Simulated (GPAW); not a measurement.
# How MnAs absorbs and reflects light, part 2 of 2

Aim: the dielectric function of MnAs, and the optical constants that follow from it. The cell comes from an older database entry, whose edges can differ from later determinations, mostly by under a per cent.

GPAW 26.7.0; DFT, LDA, plane-wave PAW (GPAW data sets), scalar-relativistic, RPA, optical limit.

So far. Step 2 (Ground state): There are states at the Fermi level within the smearing, so the occupations stay smeared and the carriers get a Drude term.

The database entry behind the starting cell differs from later determinations by our own check (0.1 to 0.3 % short, probably kX units), so it need not match the best structure at ambient conditions.

### Step 4. Dielectric function, RPA

Local fields let the induced charge screen the field inside the cell, which as a rule lowers ε, most along directions where the density is uneven.

This step: DFT, LDA, plane-wave PAW (GPAW data sets), scalar-relativistic, RPA, optical limit (GPAW 26.7.0).

df.py

```python
from gpaw.response.df import DielectricFunction

df = DielectricFunction('full.gpw', frequencies={'type': 'nonlinear', 'domega0': 0.03, 'omega2': 8},
                        ecut=30,
                        eta=0.1,
                        nbands=54,
                        rate=0.05,
                        txt='df.txt')
for direction in ['x', 'z']:
    df.get_dielectric_function(xc='RPA', direction=direction, filename=f'df_{direction}.csv')
```

The run is started by

```
$ OMP_NUM_THREADS=1 python df.py
```

Numbers of over 12 decimals in the logs are rounded to 6 here.

Output:

```text
Using integrator: PointIntegrator
NonLinearFrequencyDescriptor(from 0.000 to 111.860 eV, 550 points)
Nonperiodic BCs:  [False False False]
Using integrator: PointIntegrator
NonLinearFrequencyDescriptor(from 0.000 to 111.860 eV, 550 points)
Nonperiodic BCs:  [False False False]
Using integrator: PointIntegrator

Calculating chi0 body with:
    Ground state adapter containing:
    Number of spins: 2
    Number of kpoints: 1728
    Number of irreducible kpoints: 193
    Number of completely occupied states: 14
    Number of partially occupied states: 26

    Linear response parametrization:
    q_c: [0.0, 0.0, 0.0]
    Number of frequency points: 550
    Planewave cutoff: 30.0
    Number of bands: 54
    Number of planewaves: 23
    Broadening (eta): 0.1

Integrating chi0 body.

Symmetries of q_c:
    Direct symmetries (Uq -> q): 12
    Indirect symmetries (TUq -> q): 0
In total 12 allowed symmetries.

193 groups of equivalent kpoints. 88.831019% reduction.

Integral kind: spectral function

Calculating chi0 optical extensions with:
    Ground state adapter containing:
    Number of spins: 2
    Number of kpoints: 1728
    Number of irreducible kpoints: 193
    Number of completely occupied states: 14
    Number of partially occupied states: 26

    Linear response parametrization:
    Number of frequency points: 550
    Planewave cutoff: 30.0
    Number of bands: 54
    Number of planewaves: 23
    Broadening (eta): 0.1
Integrating chi0 head and wings.

Symmetries of q_c:
    Direct symmetries (Uq -> q): 12
    Indirect symmetries (TUq -> q): 0
In total 12 allowed symmetries.

193 groups of equivalent kpoints. 88.831019% reduction.

Integral kind: spectral function wings

Calculating drude chi0 with:
    Number of frequency points:550
    Plasma frequency decay rate: 0.05 eV

    Ground state adapter containing:
    Number of spins: 2
    Number of kpoints: 1728
    Number of irreducible kpoints: 193
    Number of completely occupied states: 14
    Number of partially occupied states: 26

Symmetries of q_c:
    Direct symmetries (Uq -> q): 12
    Indirect symmetries (TUq -> q): 0
In total 12 allowed symmetries.

193 groups of equivalent kpoints. 88.831019% reduction.

Integral kind: intraband
Plasma frequency:
[[3.71-0.j 0.  +0.j 0.  +0.j]
 [0.  +0.j 3.71-0.j 0.  -0.j]
 [0.  +0.j 0.  +0.j 4.6 -0.j]]
```

Wall time 2.8 min (1 thread of Arm Neoverse V2, shared host); peak memory 0.32 GiB.

Some rows of df_x.csv (energy; Re and Im without local fields; Re and Im with them):

```text
0.000000, 5661.241969, -0.000000, 5661.100259, -0.000000
0.460735, -28.080286, 53.117119, -28.211434, 53.083412
0.943989, -10.947512, 36.411609, -10.980320, 36.428926
1.451455, -1.698695, 18.178899, -1.769749, 18.234244
1.984998, 2.553516, 14.609727, 2.467281, 14.645823
2.546682, 2.596263, 12.562731, 2.477462, 12.576548
3.138794, 2.349479, 12.729378, 2.228506, 12.782603
3.763875, 0.135081, 13.307617, -0.009352, 13.442608
4.424758, -2.007710, 9.941741, -2.335742, 10.071589
5.124608, -2.986997, 8.246255, -3.467460, 8.158365
5.866977, -2.459252, 5.342789, -2.835705, 5.109457
6.655862, -1.925590, 3.381623, -2.182611, 3.161179
7.495775, 0.354301, 4.176018, 0.012095, 3.762199
8.391833, -1.304607, 4.314372, -1.361958, 3.903362
9.349861, -2.023190, 3.096274, -1.987822, 2.782647
10.376517, -1.348432, 3.172773, -1.043268, 2.514131
11.479449, -1.659714, 1.846268, -1.323161, 1.711229
12.667487, -1.263190, 1.400290, -0.981655, 1.276690
13.950874, -0.921532, 0.853788, -0.592931, 0.929484
```

Sum at mesh points, not converged in k. Im ε against photon energy; read off at these points:

| photon energy (eV) | E ∥ x | E ∥ z |
| --- | --- | --- |
| 1.0 | 32.1 | 26.1 |
| 2.0 | 14.7 | 14.0 |
| 3.0 | 13.3 | 11.3 |
| 3.5 | 14.1 | 13.4 |
| 4.0 | 12.5 | 12.3 |
| 5.0 | 8.47 | 10.3 |
| 6.0 | 5.05 | 3.97 |
| 7.0 | 3.16 | 4.00 |
| 8.0 | 4.69 | 3.99 |
| 9.0 | 3.77 | 2.63 |
| 10.0 | 2.26 | 2.31 |
| 11.0 | 1.99 | 1.89 |
| 12.0 | 1.42 | 1.41 |
| 13.0 | 1.09 | 1.24 |
| 14.0 | 0.920 | 1.04 |

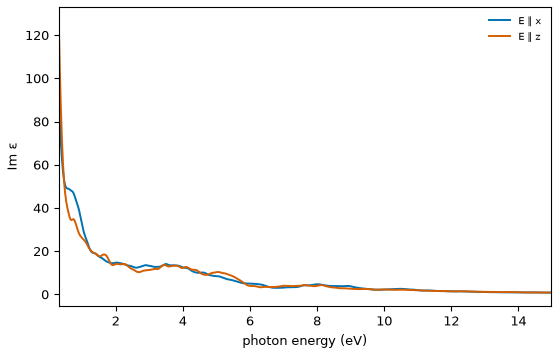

Im ε against photon energy.

Values under 1 per cm are given as 1; sum at mesh points, not converged in k. The absorption coefficient by photon energy:

| photon energy (eV) | E ∥ x (1/cm) | E ∥ z (1/cm) |
| --- | --- | --- |
| 1.99 | 5.0e5 | 5.2e5 |
| 3.98 | 1.1e6 | 1.0e6 |
| 6.02 | 1.2e6 | 1.3e6 |
| 8.03 | 1.4e6 | 1.3e6 |
| 10.03 | 1.4e6 | 1.4e6 |
| 12.02 | 1.4e6 | 1.4e6 |
| 14.04 | 1.3e6 | 1.3e6 |

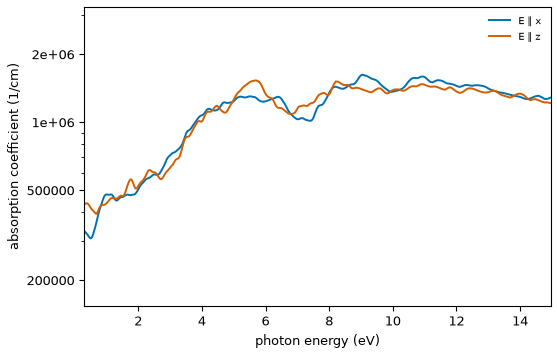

Absorption coefficient against photon energy.

Sum at mesh points, not converged in k. Loss function −Im 1/ε at q → 0 against energy loss; read off at these points:

| energy loss (eV) | E ∥ x | E ∥ z |
| --- | --- | --- |
| 1.0 | 0.0279 | 0.0338 |
| 2.0 | 0.0663 | 0.0710 |
| 3.0 | 0.0730 | 0.0817 |
| 4.0 | 0.0788 | 0.0814 |
| 5.0 | 0.105 | 0.0940 |
| 6.0 | 0.156 | 0.124 |
| 7.0 | 0.290 | 0.232 |
| 7.3 | 0.295 | 0.239 |
| 8.0 | 0.207 | 0.229 |
| 9.0 | 0.207 | 0.273 |
| 10.0 | 0.355 | 0.344 |
| 11.0 | 0.315 | 0.374 |
| 12.0 | 0.449 | 0.510 |
| 13.0 | 0.550 | 0.610 |
| 14.0 | 0.778 | 0.729 |

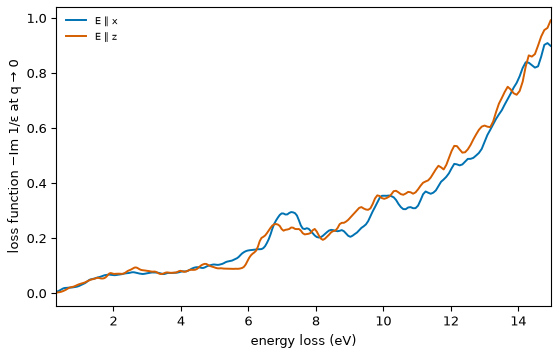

Loss function −Im 1/ε at q → 0, plotted against energy loss.

Sum at mesh points, not converged in k. Im ε, E ∥ x against photon energy; read off at these points:

| photon energy (eV) | without local fields | with local fields |
| --- | --- | --- |
| 1.0 | 32.1 | 32.1 |
| 2.0 | 14.6 | 14.7 |
| 3.0 | 13.2 | 13.3 |
| 3.5 | 14.0 | 14.1 |
| 4.0 | 12.3 | 12.5 |
| 5.0 | 8.49 | 8.47 |
| 6.0 | 5.32 | 5.05 |
| 7.0 | 3.41 | 3.16 |
| 8.0 | 5.23 | 4.69 |
| 9.0 | 4.21 | 3.77 |
| 10.0 | 2.82 | 2.26 |
| 11.0 | 2.19 | 1.99 |
| 12.0 | 1.53 | 1.42 |
| 13.0 | 1.18 | 1.09 |
| 14.0 | 0.846 | 0.920 |

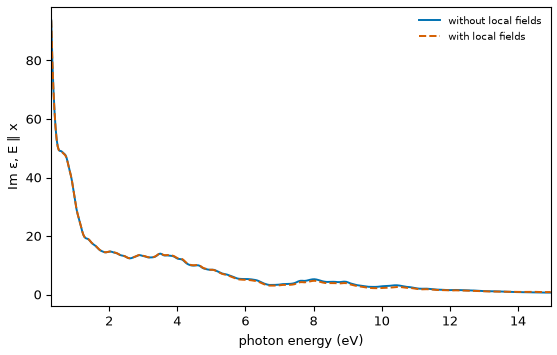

Im ε, E ∥ x against photon energy.

The reflectivity at normal incidence has structure finer than the step of the table below, so its rows give means over 1 eV, whole bins alone (the curve runs from 0.305 to 15.0 eV). Peaks (eV: height): E ∥ x 5.3: 50.6, 9.2: 45.0, 11.0: 43.3; E ∥ z 4.5: 49.3, 5.9: 61.3, 8.3: 43.9, 11.0: 38.8.

Sum at mesh points, not converged in k. Table of reflectivity at normal incidence by photon energy; means over each step:

| photon energy (eV) | E ∥ x (%) | E ∥ z (%) |
| --- | --- | --- |
| 1 | 64.4 | 66.8 |
| 2 | 46.9 | 49.0 |
| 3 | 43.4 | 41.0 |
| 4 | 48.0 | 46.7 |
| 5 | 49.4 | 48.5 |
| 6 | 47.9 | 54.7 |
| 7 | 35.5 | 36.7 |
| 8 | 33.9 | 39.2 |
| 9 | 41.4 | 40.7 |
| 10 | 37.6 | 36.7 |
| 11 | 40.7 | 37.7 |
| 12 | 40.1 | 35.8 |
| 13 | 39.4 | 34.9 |
| 14 | 34.6 | 32.1 |

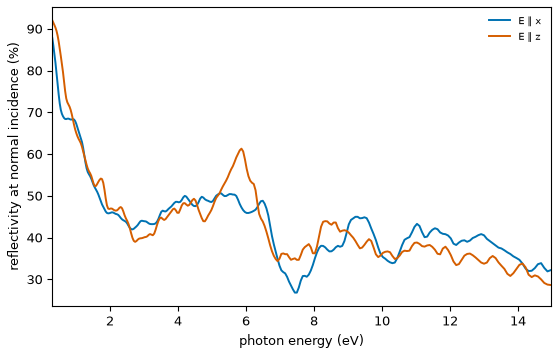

Reflectivity at normal incidence against photon energy.

At chosen wavelengths:

| wavelength (nm) | n x | k x | R (%) x | 1/α x | n z | k z | R (%) z | 1/α z |
| --- | --- | --- | --- | --- | --- | --- | --- | --- |
| 1550 | 4.32 | 5.142 | 68.4 | 24 nm | 3.18 | 5.223 | 71.6 | 24 nm |
| 800 | 2.86 | 2.997 | 52.1 | 21 nm | 2.92 | 3.031 | 52.4 | 21 nm |
| 633 | 2.93 | 2.487 | 45.8 | 20 nm | 2.67 | 2.579 | 46.9 | 20 nm |
| 532 | 2.82 | 2.402 | 44.6 | 18 nm | 2.62 | 2.598 | 47.2 | 16 nm |
| 450 | 2.90 | 2.228 | 42.5 | 16 nm | 2.61 | 2.025 | 39.1 | 18 nm |
| 308 | 2.34 | 2.647 | 48.5 | 9.3 nm | 2.48 | 2.500 | 46.0 | 9.8 nm |
| 193 | 1.05 | 1.989 | 48.5 | 7.7 nm | 0.97 | 1.782 | 44.9 | 8.6 nm |

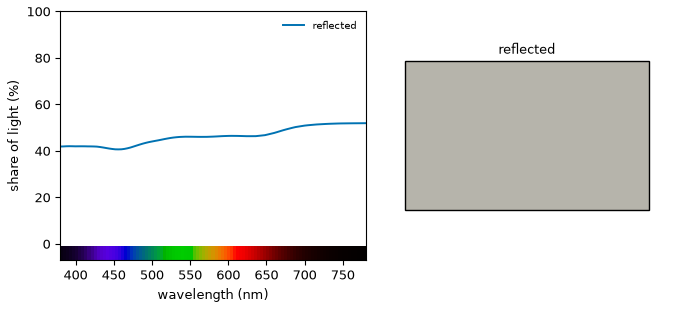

Light reflected across the visible range, with the colour that it makes of daylight (sRGB).

In reflection the computed colour is light grey: x = 0.322, y = 0.341, luminous reflectivity 46 %.

### Step 5. Summary of results

What this shows: At this level (LDA, RPA) MnAs is a metal. The mesh is too coarse to trust the carriers' weight, the reflectivity or the colour to better than tens of per cent. In reflection the computed colour is light grey: x = 0.322, y = 0.341, luminous reflectivity 46 %. The carriers' damping of 0.05 eV is typed, not computed; it shapes the response at the lowest energies. The magnetic state comes from one start and need not be the lowest. In this version of GPAW the matrix elements of the optical limit are incomplete, which can lower ε − 1 by up to a tenth where first-row anions or d states rule, and shift it by more in d metals. GPAW's carrier term has the form −ωp²/(ω + i·rate)², which damps like twice the rate and fails at low energy, so the curves leave the lowest energies out. The sum runs over mesh points 0.16 Å⁻¹ apart with no interpolation, so peaks are partly noise of the mesh, and the Drude plasma energy, a sum over the Fermi surface, isn't converged.

[Machine, clock and banner lines and Python warnings are left out of the logs.]

[Logs are printed without paths, hosts, clocks, repeated set-up lines and the standing remarks that a program may print on its own settings, such as how far it seeks lower states.]

[Hosts, paths, dates, database ids (printed as entryN), source tags and the programs' standing remarks are cut or masked in the printed files.]
